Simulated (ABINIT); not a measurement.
# Diamond (Fd-3m, 2 atoms a cell): G0W0 in ABINIT against the exchange cutoff, part 2 of 2

How does the gap of Diamond (Fd-3m, 2 atoms a cell) converge in the exchange cutoff?

ABINIT 10.8.3; LDA and many-body steps on it, plane waves. Known limits of the many-body steps: not at the basis limit; coarse k mesh.

So far. Step 2 (Screening, 6×6×6 mesh, 22 bands, screening to 130.6 eV): Local fields lower ε∞ by 6 %. On a Γ-centred mesh this coarse the value itself is usually too large, while a short band sum pulls it down.

## Step 5: 14.8 Ha

Level of this step: G0W0 on LDA, plane waves, norm-conserving pseudopotentials (ABINIT).

The self-energy is evaluated for the states that the input lists, and the levels follow from it, in one-shot runs by the linearised quasiparticle equation.

File run.abi:

```
acell 3*1.0 Angstrom
rprim 
  -0.000000000000 1.783370000000 1.783370000000
  1.783370000000 -0.000000000000 1.783370000000
  1.783370000000 1.783370000000 0.000000000000
ntypat 1
znucl 6
natom 2
typat 1 1
xred 
  -0.000000000000 0.000000000000 0.000000000000
  0.250000000000 0.250000000000 0.250000000000
pp_dirpath "pseudos"
pseudos "C.upf"
ecut 37
ngkpt 6 6 6
nshiftk 1
shiftk 0 0 0
kptopt 1
chksymbreak 0
istwfk *1
occopt 1
irdwfk 1
optdriver 4
nband 22
gwcalctyp 0
ecutsigx 14.8
symsigma 1
nkptgw 2
kptgw 
  0.0000000000 0.0000000000 0.0000000000
  0.3333333333 0.3333333333 0.0000000000
bdgw 
  2 7
  3 6
ecuteps 4.8
irdscr 1
ppmodel 1
indata_prefix "in"
outdata_prefix "out"
tmpdata_prefix "tmp"
```

Run with:

```
OMP_NUM_THREADS=1 mpirun -n 4 abinit run.abi > log
```

What it wrote:

```text
.Version 10.8.3 of ABINIT. v10.8.2 released Aug 2026.

 Symmetries : space group Fd -3 m (#227); Bravais cF (face-center cubic)
[... echo of the input left out ...]
== DATASET  1 ==================================================================
-   mpi_nproc: 4, omp_nthreads: 1 (-1 if OMP is not activated)

--- !DatasetInfo
iteration_state: {dtset: 1, }
dimensions: {natom: 2, nkpt: 16, mband: 22, nsppol: 1, nspinor: 1, nspden: 1, mpw: 869, }
cutoff_energies: {ecut:  37.0, pawecutdg:  -1.0, }
[...]
Band     E0 <VxcDFT>   SigX SigC(E0)      Z dSigC/dE  Sig(E)    E-E0       E
[...]
5  14.197 -14.412  -8.797  -4.203   0.843  -0.186 -13.222   1.190  15.388
        6  17.756 -13.422  -7.009  -4.925   0.844  -0.185 -12.166   1.256  19.012

== END DATASET(S) ==============================================================
================================================================================

 -outvars: echo values of variables after computation  --------
           etotal      0.0000000000E+00
            nband          22
             nkpt          16
          spgroup         227
 [... the other variables as echoed above ...]

 Calculation completed.
```

Elapsed: 2.5 s, on 4 MPI ranks of Arm Neoverse N1, shared host; peak memory 0.09 GiB.

Numbers from this step:

| Item | Value |
| --- | --- |
| G0W0 gap on the points computed | 5.514 eV |
| starting gap on the mesh | 4.162 eV |
| k of the valence top | 0, 0, 0 |
| k of the conduction bottom | 0.3333, 0.3333, 0 |
| least direct G0W0 gap on the computed points | 7.332 eV |

The gap on the mesh goes from 4.16 eV to 5.51 eV, a correction of +1.35 eV.

## Step 6: 25.9 Ha

run.abi: that of step 5 with these lines changed.

```diff
@@ -26,3 +26,3 @@
 gwcalctyp 0
-ecutsigx 14.8
+ecutsigx 25.9
 symsigma 1
```

What it wrote:

```text
.Version 10.8.3 of ABINIT. v10.8.2 released Aug 2026.

 Symmetries : space group Fd -3 m (#227); Bravais cF (face-center cubic)
[... echo of the input left out ...]
== DATASET  1 ==================================================================
-   mpi_nproc: 4, omp_nthreads: 1 (-1 if OMP is not activated)

--- !DatasetInfo
iteration_state: {dtset: 1, }
dimensions: {natom: 2, nkpt: 16, mband: 22, nsppol: 1, nspinor: 1, nspden: 1, mpw: 869, }
cutoff_energies: {ecut:  37.0, pawecutdg:  -1.0, }
[...]
Band     E0 <VxcDFT>   SigX SigC(E0)      Z dSigC/dE  Sig(E)    E-E0       E
[...]
5  14.197 -14.412  -8.810  -4.203   0.843  -0.186 -13.233   1.179  15.377
        6  17.756 -13.422  -7.015  -4.925   0.844  -0.185 -12.171   1.251  19.007

== END DATASET(S) ==============================================================
================================================================================

 -outvars: echo values of variables after computation  --------
           etotal      0.0000000000E+00
            nband          22
             nkpt          16
          spgroup         227
 [... the other variables as echoed above ...]

 Calculation completed.
```

It took 2.5 s on 4 MPI ranks; peak memory 0.09 GiB.

This step gave:

```yaml
g0w0_gap_on_the_points_computed: 5.531 eV
starting_gap_on_the_mesh: 4.162 eV
k_of_the_valence_top: 0, 0, 0
k_of_the_conduction_bottom: 0.3333, 0.3333, 0
least_direct_g0w0_gap_on_the_computed_points: 7.333 eV
```

Against the run before, the gap moves by +0.017 eV.

## Step 7: 37 Ha

run.abi: that of step 6 with these lines changed.

```diff
@@ -26,3 +26,3 @@
 gwcalctyp 0
-ecutsigx 25.9
+ecutsigx 37
 symsigma 1
```

What it wrote:

```text
.Version 10.8.3 of ABINIT. v10.8.2 released Aug 2026.

 Symmetries : space group Fd -3 m (#227); Bravais cF (face-center cubic)
[... echo of the input left out ...]
== DATASET  1 ==================================================================
-   mpi_nproc: 4, omp_nthreads: 1 (-1 if OMP is not activated)

--- !DatasetInfo
iteration_state: {dtset: 1, }
dimensions: {natom: 2, nkpt: 16, mband: 22, nsppol: 1, nspinor: 1, nspden: 1, mpw: 869, }
cutoff_energies: {ecut:  37.0, pawecutdg:  -1.0, }
[...]
Band     E0 <VxcDFT>   SigX SigC(E0)      Z dSigC/dE  Sig(E)    E-E0       E
[...]
5  14.197 -14.412  -8.811  -4.203   0.843  -0.186 -13.233   1.179  15.376
        6  17.756 -13.422  -7.015  -4.925   0.844  -0.185 -12.172   1.251  19.007

== END DATASET(S) ==============================================================
================================================================================

 -outvars: echo values of variables after computation  --------
           etotal      0.0000000000E+00
            nband          22
             nkpt          16
          spgroup         227
 [... the other variables as echoed above ...]

 Calculation completed.
```

Elapsed: 2.7 s, on 4 MPI ranks; peak memory 0.12 GiB.

This step gave:

| Quantity | Value |
| --- | --- |
| G0W0 gap on the points computed | 5.531 eV |
| starting gap on the mesh | 4.162 eV |
| k of the valence top | 0, 0, 0 |
| k of the conduction bottom | 0.3333, 0.3333, 0 |
| least direct G0W0 gap on the computed points | 7.332 eV |

Against the run before, the gap moves by +0.000 eV.

## Step 8: The runs together

Times are wall times on 4 MPI ranks of Arm Neoverse N1, shared host, good to a factor of about two. A run's time includes the screening step that it read.

| run | mesh | bands | screening cutoff (eV) | DFT gap (eV) | gap on the mesh (eV) | direct (eV) | ε∞ used | time |
| --- | --- | --- | --- | --- | --- | --- | --- | --- |
| 3.7 Ha | 6×6×6 | 22 | 130.6 | 4.162 | 5.109 | 7.202 | 5.84 | 8.6 s |
| 7.4 Ha | 6×6×6 | 22 | 130.6 | 4.162 | 5.454 | 7.358 | 5.84 | 8.9 s |
| 14.8 Ha | 6×6×6 | 22 | 130.6 | 4.162 | 5.514 | 7.332 | 5.84 | 9 s |
| 25.9 Ha | 6×6×6 | 22 | 130.6 | 4.162 | 5.531 | 7.333 | 5.84 | 9 s |
| 37 Ha | 6×6×6 | 22 | 130.6 | 4.162 | 5.531 | 7.332 | 5.84 | 9.2 s |

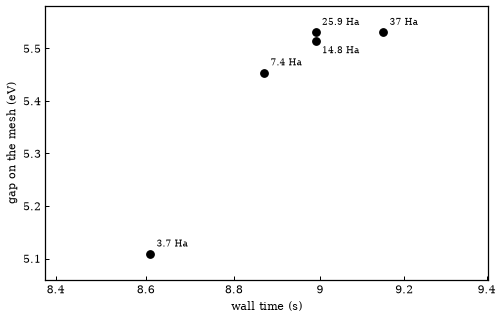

Result against wall time.

## Step 9: What came out

* 3.7 Ha: 5.109 eV
* 7.4 Ha: 5.454 eV
* 14.8 Ha: 5.514 eV
* 25.9 Ha: 5.531 eV
* 37 Ha: 5.531 eV
* known limits: not at the basis limit; coarse k mesh

The setting moved: exchange cutoff. From 3.7 Ha to 37 Ha the gap moves by +0.42 eV. It holds to 0.03 eV from 14.8 Ha on. Bands and screening cutoff are coupled, so a series along one setting does not show full convergence. Below the screening cutoff the correlation part is cut too. Bands and cutoff are finite, so the gap is not at the basis limit. The miss can reach some tenths of an eV and take either sign; the mesh is an error of its own. In the G0W0 runs levels were corrected at 2 k points alone, so a gap called «on the mesh» is the least over those, and an edge elsewhere would be missed. The 6×6×6 mesh is coarse for this cell, which bears on the long-range parts of exchange and screening.

[Paths, hosts, dates, memory and timing lines, banners, echoed tables and standing remarks are left out of the program output.]

[Logs are printed without paths, hosts, clocks, repeated set-up lines and the standing remarks that a program may print on its own settings, such as how far it seeks lower states.]

[Runs of the session that timed out or met a known fault of the program may be left out.]

[Hosts, paths, dates, database ids (printed as entryN), source tags and the programs' standing remarks are cut or masked in the printed files.]

[G0W0 gaps are taken among the corrected bands and points alone; a level outside them can change the order at an edge.]

[Where the unnamed code stands beside ABINIT at settings called matched, ABINIT's density can come from a denser mesh and the files from another edition; pairs whose starting gaps differed by over 0.03 eV were left out, so agreement reads better than it is.]
